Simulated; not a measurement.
**CH₆FNSn: inputs that go wrong**

Aim: try 2 inputs for CH₆FNSn as typed, read how each ends, and find what has to change.

Computed with an electronic-structure code, Gaussian basis. Level: the settings change from run to run.

1 further run of the same task is left out (for a known fault of the program).

## Step 1: The relaxed structure

The geometry comes from an earlier relaxation with PBE0-D4 in a triple-zeta def2 set; it is a stationary point, not always the lowest conformer. Sn takes a core potential in def2 sets; no spin-orbit term is included.

SMILES `[CH3][SnH]([NH2])[F]`, 10 atoms, charge 0, spin multiplicity 1.

Atoms are counted from 1 here; the program's logs count them from 0.

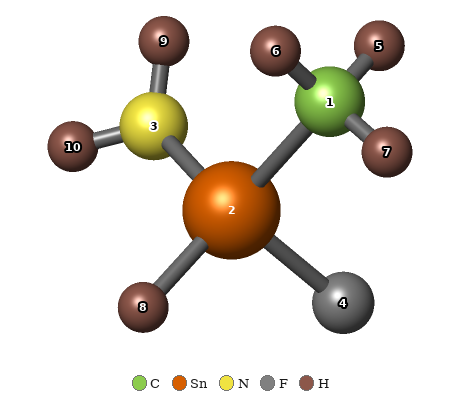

The structure; carbon green, tin orange, nitrogen yellow, fluorine grey, hydrogen brown; atoms are numbered from 1 in the order of the file.

As a file:

```xyz
10
CH6FNSn
C    -1.0233    1.1869    0.3056
Sn   -0.0126   -0.4241   -0.6328
N     1.5222   -1.0852    0.4658
F    -1.3086   -1.8554   -0.5934
H    -1.1915    0.9354    1.3529
H    -0.4324    2.1007    0.2428
H    -1.9853    1.3425   -0.1813
H     0.4133   -0.3293   -2.2803
H     1.7197   -0.6107    1.3332
H     2.3816   -1.3120   -0.0097
```

## Step 2: Input 1

Contents of in.yaml:

```yaml
crystal:
  periodic: [false, false, false]
  atoms:
    - {symbol: C, position_ang: [-1.146061, 1.329343, 0.342296]}
    - {symbol: Sn, position_ang: [-0.014090, -0.474968, -0.708682]}
    - {symbol: N, position_ang: [1.704813, -1.215457, 0.521663]}
    - {symbol: F, position_ang: [-1.465622, -2.078010, -0.664640]}
    - {symbol: H, position_ang: [-1.334459, 1.047633, 1.515200]}
    - {symbol: H, position_ang: [-0.484316, 2.352806, 0.271986]}
    - {symbol: H, position_ang: [-2.223559, 1.503555, -0.203043]}
    - {symbol: H, position_ang: [0.462927, -0.368842, -2.553906]}
    - {symbol: H, position_ang: [1.926039, -0.683993, 1.493139]}
    - {symbol: H, position_ang: [2.667399, -1.469411, -0.010877]}
basis:
  gaussian: {orbitals: def2-TZVPD}
hamiltonian: {xc: {name: HF}}
correlation: {method: mp2, frozen_orbitals: {C: 9}}
accuracy: high
scf: {lower_state_search: off}
```

Command:

```console
dft run in.yaml --threads 4 --pin off --events-out ev --progress --plain --max-ram 10444MiB
```

The log of the run:

```text
Functional definition: HF
  name "HF"
  cite "Fock, Z. Phys. 61, 126 (1930) doi:10.1007/BF01340294"
  parent pbe
  exchange = exact_x
  correlation = 0
these checks for a lower state are left out or cut short: stability, starts, cluster_reference, orbital_swaps, neighbouring_geometries, increment
Error: "frozen_orbitals" has no count for Sn
```

Run time: 0.05 s. Hardware: 4 threads of Arm Neoverse V1, shared host.

Diagnosis: The program refused the input. Frozen orbitals are typed for one element alone, and the program wants a count for each. Its coordinates are also moved off the relaxed structure. To mend it, leave frozen_orbitals out, or give every element a count that its core really has.

## Step 3: Input 2

Contents of in.yaml:

```yaml
crystal:
  periodic: [false, false, false]
  atoms:
    - {symbol: C, position_ang: [-1.023269, 1.186913, 0.305621]}
    - {symbol: Sn, position_ang: [-0.012580, -0.424079, -0.632751]}
    - {symbol: N, position_ang: [1.522154, -1.085230, 0.465770]}
    - {symbol: F, position_ang: [-1.308591, -1.855366, -0.593429]}
    - {symbol: h, position_ang: [-1.191482, 0.935387, 1.352858]}
    - {symbol: H, position_ang: [-0.432425, 2.100720, 0.242845]}
    - {symbol: H, position_ang: [-1.985321, 1.342460, -0.181289]}
    - {symbol: H, position_ang: [0.413327, -0.329323, -2.280273]}
    - {symbol: H, position_ang: [1.719677, -0.610708, 1.333160]}
    - {symbol: H, position_ang: [2.381606, -1.311974, -0.009711]}
basis:
  gaussian: {orbitals: ANO-RCC-VTZP, final_grid: {core_spheres: 8, valence_spheres: 7, degree: 23}}
hamiltonian: {xc: {name: BHLYP}, dispersion: d3bjatm}
```

Same command.

The log of the run:

```text
Error: YAML parse error: error: line 8 column 16: `h` is not an element symbol (H … Og, case-exact)
  --> <input>:8:16
   |
 6 |     - {symbol: N, position_ang: [1.522154, -1.085230, 0.465770]}
 7 |     - {symbol: F, position_ang: [-1.308591, -1.855366, -0.593429]}
 8 |     - {symbol: h, position_ang: [-1.191482, 0.935387, 1.352858]}
   |                ^ `h` is not an element symbol (H … Og, case-exact)
 9 |     - {symbol: H, position_ang: [-0.432425, 2.100720, 0.242845]}
10 |     - {symbol: H, position_ang: [-1.985321, 1.342460, -0.181289]}
   |
```

Run time: 0.05 s. Hardware: 4 threads of Arm Neoverse V1, shared host.

**Diagnosis.** Refused before any calculation. An element symbol is wrong. Fix: correct the symbol.

## Step 4: Summary

```csv
input,level,ended,cause,time
1,MP2/def2-TZVPD,refused,"frozen orbitals are typed for one element alone, and the program wants a count for each",0.05 s
2,BHLYP/ANO-RCC-VTZP,refused,an element symbol is wrong,0.05 s
```

2 refused. A refusal costs next to no computing time.
